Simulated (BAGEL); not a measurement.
# H2S (hydrogen sulfide): B3LYP/6-31G(d) (density fitting with qzvpp-jkfit, spherical functions)

What is the energy change on altering one bond length of H2S (hydrogen sulfide) at B3LYP/6-31G* (density fitting with qzvpp-jkfit, spherical functions)? 

Program for the calculation: BAGEL 1.2.2.

13 further runs of the same task are left out: 13 set aside as unsound or not needed.

**What was measured.**

NIST CCCBDB quotes, for the gas: dipole moment 0.97 D.

The runs below are set against these values where they give the same quantity.

### 1 The molecule

H2S has 3 atoms, charge 0, and is taken as a singlet. SMILES: `S`. The coordinates come from a PBE0-D4/def2-TZVP relaxation.

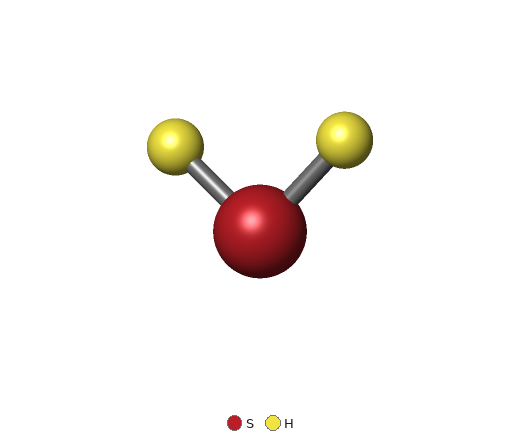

The structure, seen from a chosen angle (sulfur red, hydrogen yellow).

### 2 A single-point energy at B3LYP/6-31G(d) (density fitting with qzvpp-jkfit, spherical functions)

job.json

```json
{ "bagel" : [

{
  "title" : "molecule",
  "basis" : "6-31gs.json",
  "df_basis" : "qzvpp-jkfit",
  "angstrom" : true,
  "geometry" : [
    { "atom" : "S", "xyz" : [    0.495500,   -0.280600,    0.243900 ] },
    { "atom" : "H", "xyz" : [    0.097900,    0.997700,    0.162400 ] },
    { "atom" : "H", "xyz" : [   -0.593400,   -0.717100,   -0.406300 ] }
  ]
},
{ "title" : "ks", "xc_func" : "b3lyp" },
{ "title" : "print", "file" : "orbitals.molden", "orbitals" : true }

]}
```

The basis set 6-31G* is read from a file made from the Basis Set Exchange's data (not shown).

On the command line:

```bash
$ BAGEL_NUM_THREADS=1 BAGEL job.json > job.out
```

The program printed:

```text
* using 1 threads per process

  ===============================================================
  ===============================================================

  *** Geometry ***

  { "atom" : "S", "xyz" : [      0.936359,     -0.530257,      0.460904 ] },
  { "atom" : "H", "xyz" : [      0.185004,      1.885380,      0.306892 ] },
  { "atom" : "H", "xyz" : [     -1.121363,     -1.355123,     -0.767796 ] },

  Number of auxiliary basis functions:      164

  Since a DF basis is specified, we compute 2- and 3-index integrals:
    o Being stored without compression. Storage requirement is 0.001 GB

  Number of basis functions:       22
  Number of electrons      :       18

    * METHOD: MOLECULE                             0.03

  *** Kohn-Sham DFT ***

    * Removing 3075 points whose weight is below 1.00e-10
    * Grid points: 41643

  === Nuclear Repulsion ===
    12.8990794789

       - DIIS with orbital gradients will be used.

  === KS iteration (b3lyp / 6-31gs.json) ===
      0       -395.93552076          0.09730202           0.06
      1       -397.70856008          0.11295974           0.06
      2       -398.47597461          0.08883714           0.05
      3       -399.37822167          0.00950623           0.05
      4       -399.38201355          0.00317749           0.05
      5       -399.38242083          0.00021464           0.05
      6       -399.38242621          0.00001477           0.07
      7       -399.38242622          0.00000094           0.07
      8       -399.38242622          0.00000009           0.06
      9       -399.38242622          0.00000004           0.06
     10       -399.38242622          0.00000000           0.06
    * SCF iteration converged.

    * Permanent dipole moment:
           (    0.449456,    -0.254567,     0.221234) a.u.

    * METHOD: KS                                   0.75

    * METHOD: PRINT                                0.00

  ===============================================================
```

Wall time 1 s (1 thread of Intel Xeon Platinum 8259CL at 2.50GHz (Skylake/Cascade Lake), shared host).

### 3 The distorted shape at the same level

job.json

```json
{ "bagel" : [

{
  "title" : "molecule",
  "basis" : "6-31gs.json",
  "df_basis" : "qzvpp-jkfit",
  "angstrom" : "true",
  "geometry" : [
    { "atom" : "S", "xyz" : [       0.822132,      -0.149665,       0.438938 ] },
    { "atom" : "H", "xyz" : [       0.424532,       1.128635,       0.357438 ] },
    { "atom" : "H", "xyz" : [      -0.593400,      -0.717100,      -0.406300 ] }
  ]
},

{ "title" : "ks", "xc_func" : "b3lyp" },

{ "title" : "print", "file" : "orbitals.molden", "orbitals" : "true" }

]}
```

The basis set 6-31G* is read from a file made from the Basis Set Exchange's data (not shown).

On the command line:

```bash
$ BAGEL_NUM_THREADS=1 BAGEL job.json > job.out
```

The program printed:

```text
* using 1 threads per process

  ===============================================================
  ===============================================================

  *** Geometry ***

  { "atom" : "S", "xyz" : [      1.553604,     -0.282826,      0.829473 ] },
  { "atom" : "H", "xyz" : [      0.802249,      2.132811,      0.675460 ] },
  { "atom" : "H", "xyz" : [     -1.121363,     -1.355123,     -0.767796 ] },

  Number of auxiliary basis functions:      164

  Since a DF basis is specified, we compute 2- and 3-index integrals:
    o Being stored without compression. Storage requirement is 0.001 GB

  Number of basis functions:       22
  Number of electrons      :       18

    * METHOD: MOLECULE                             0.03

  *** Kohn-Sham DFT ***

    * Removing 2721 points whose weight is below 1.00e-10
    * Grid points: 41997

  === Nuclear Repulsion ===
    11.4049361818

       - DIIS with orbital gradients will be used.

  === KS iteration (b3lyp / 6-31gs.json) ===
      0       -395.90214171          0.08504362           0.06
      1       -397.38195465          0.11182168           0.06
      2       -398.03371703          0.09827441           0.05
      3       -399.33171318          0.01428634           0.05
      4       -399.34200318          0.00434417           0.05
      5       -399.34280849          0.00120675           0.06
      6       -399.34293548          0.00039882           0.06
      7       -399.34294839          0.00005657           0.06
      8       -399.34294861          0.00001409           0.05
      9       -399.34294862          0.00000103           0.06
     10       -399.34294862          0.00000035           0.06
     11       -399.34294862          0.00000005           0.06
     12       -399.34294862          0.00000001           0.08
    * SCF iteration converged.

    * Permanent dipole moment:
           (    0.374834,    -0.293565,     0.175682) a.u.

    * METHOD: KS                                   0.87

    * METHOD: PRINT                                0.00

  ===============================================================
```

Run time: 1.1 s. Hardware: 1 thread of Intel Xeon Platinum 8259CL at 2.50GHz (Skylake/Cascade Lake), shared host.

### 4 Outcome

At B3LYP/6-31G* (density fitting with qzvpp-jkfit, spherical functions):

| quantity | value |
| --- | --- |
| first shape: total energy | -399.38243 Eh |
| first shape: dipole moment | 1.43 D |
| first shape: HOMO energy | -7.12 eV |
| first shape: LUMO energy | 0.57 eV |
| first shape: HOMO–LUMO gap | 7.69 eV |
| distorted shape: total energy | -399.34295 Eh |
| distorted shape: dipole moment | 1.29 D |
| distorted shape: HOMO energy | -7.13 eV |
| distorted shape: LUMO energy | -1.86 eV |
| distorted shape: HOMO–LUMO gap | 5.27 eV |
| energy change with the S1–H3 bond stretched from 1.341 to 1.744 Å | 1.074 eV |

With the S1–H3 bond stretched from 1.341 to 1.744 Å the energy rises by 1.07 eV (104 kJ/mol). The first shape isn't relaxed at this level, so the change isn't measured from a minimum. Experiment gives 0.97 D for the dipole moment (NIST CCCBDB), so the computed value is 0.46 D (47 %) too high.
